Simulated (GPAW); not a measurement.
# The band structure of Li₂S

Li₂S in the cubic space group Fm3̄m; a = 5.689 Å. The bands below were taken from a PBE calculation by GPAW (a plane-wave cutoff of 600 eV). Dots are the computed points. Zero is the top of the valence band.

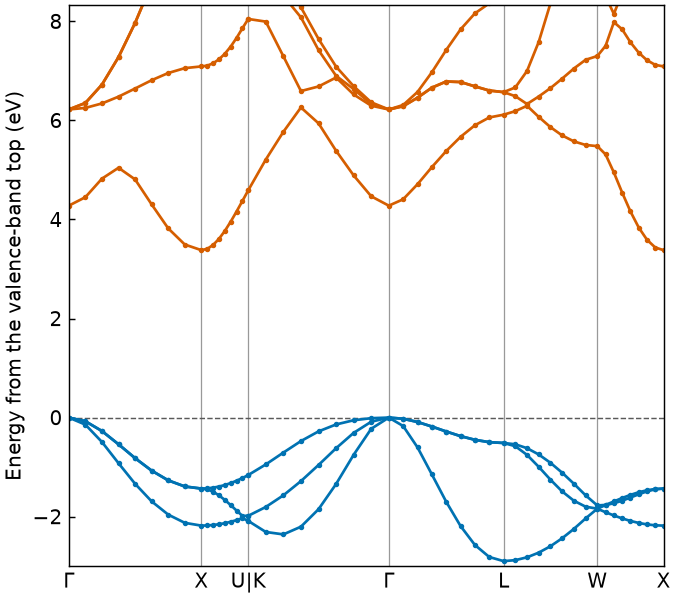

Along this path the valence-band top lies at Γ and the conduction-band bottom at X. That makes an indirect gap of 3.38 eV. Vertical transitions start at 4.28 eV, at Γ. The top valence bands (3 of them) reach down to −2.9 eV. PBE as a rule gives too small a gap, so the measured one is probably larger.

| point | highest filled (eV) | lowest empty (eV) | difference (eV) |
| --- | --- | --- | --- |
| Γ | 0.00 | 4.28 | 4.28 |
| X | −1.43 | 3.38 | 4.81 |
| U | −1.16 | 4.59 | 5.75 |
| K | −1.16 | 4.59 | 5.75 |
| L | −0.51 | 6.12 | 6.63 |
| W | −1.77 | 5.48 | 7.25 |

Wall times in the study that this comes from, which may hold more runs than are used here (GPAW, PBE, Li2S, 3 atoms, cutoff 600 eV), all on 4 MPI ranks of Arm Neoverse V1, shared host:

| run | k-mesh | wall time |
| --- | --- | --- |
| SCF | 8×8×8 | 5.8 s |
| bands | – | 7 s |

Each time is that of one step. Some steps read the files of earlier runs, which need not all be listed here.
